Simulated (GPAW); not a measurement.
# XANES of BaRu₂P₂ at the Ru L₃ edge

BaRu₂P₂ (space group I4/mmm, No. 139); a = 4.037 Å and c = 12.309 Å. Nearest to the absorbing atom are four P at 2.31 Å and four Ru at 2.85 Å. The Ru L₃ edge was computed with LDA in GPAW, from dipole transitions into the empty bands. One of the 10 atoms of the repeated cell carries a core hole, and the excited electron sits in the lowest empty state. Each line is drawn as a Gaussian of 2 eV full width that widens to 3.5 eV at 25 eV.

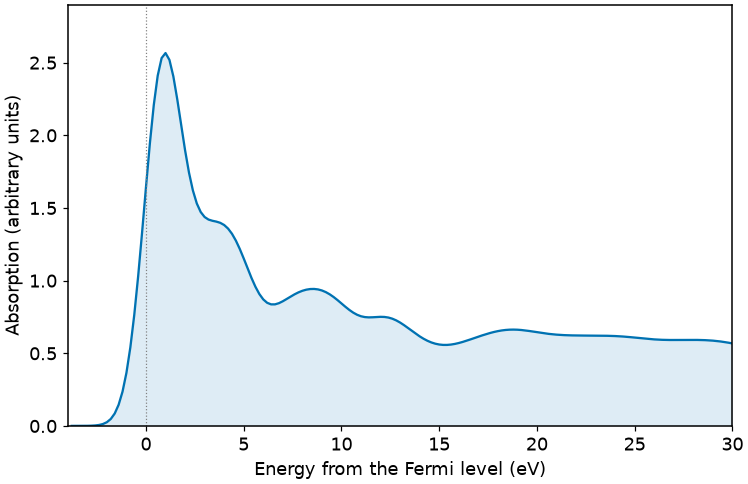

The strongest maximum lies 1.0 eV above the Fermi level; further maxima stand at 8.5 eV and 18.8 eV (37 % and 26 % of its height). Only the L₃ part is shown: the L₂ edge isn't added. The holes repeat every 5.7 Å, close enough that they may still act on each other. The run says nothing on whether this crystal structure is the stable one.

Run times and hardware (GPAW, LDA, BaP2Ru2, cutoff 430 eV), all on 4 MPI ranks of Intel Xeon Platinum 8488C (Sapphire Rapids), shared host:

| run | atoms | k-mesh | spectrum's k-mesh | empty bands | core hole | wall time |
| --- | --- | --- | --- | --- | --- | --- |
| SCF | 5 | 9×9×9 | – | – | – | 53 s |
| core-level spectrum | 10 | 4×4×4 | 4×4×4 | 142 | XCH | 2.1 min |
